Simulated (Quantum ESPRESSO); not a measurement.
# CuF₂: crystal structure

CuF₂ in the monoclinic space group P2₁/c; a = 3.393 Å, b = 4.591 Å, c = 5.370 Å and β = 120.8°. The picture shows the structure after relaxing cell and atoms with PBE with D3(BJ) dispersion in Quantum ESPRESSO.

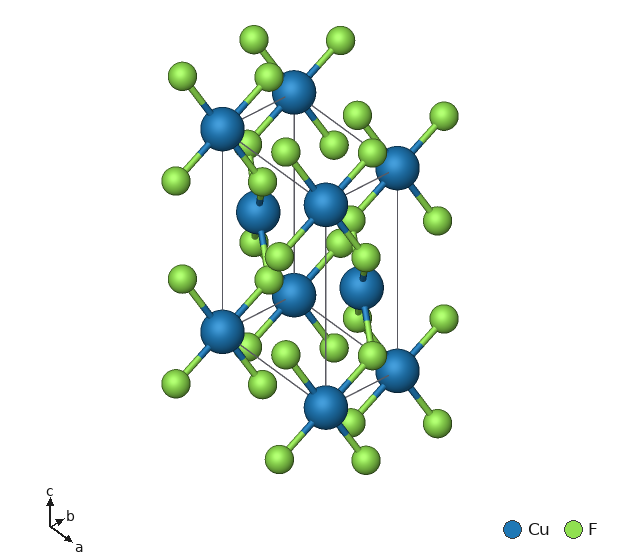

The frame is the conventional cell. Atoms beyond the cell are drawn where they complete the neighbours of those inside.

## Questions

1. How many F atoms surround each Cu, and how are they arranged?
2. And seen from F: to which atoms is it bound?
3. Which formula do these two numbers give?

## Answers

1. Four F, in a flat square, 1.92–1.93 Å away.
2. To two Cu.
3. Each Cu has 4 bonds to F and each F has 2 to Cu, so there are 4/2 = 2 F for each Cu: CuF₂.

Measured cost: 17 min on 4 MPI ranks of Arm Neoverse V1, shared host (Quantum ESPRESSO's pw.x, cell relaxation, PBE+D3(BJ), spin-polarised, CuF2, 6 atoms, k-mesh 8×4×4, cutoff 612.3 eV).

[This study's Quantum ESPRESSO runs used version 7.5.]
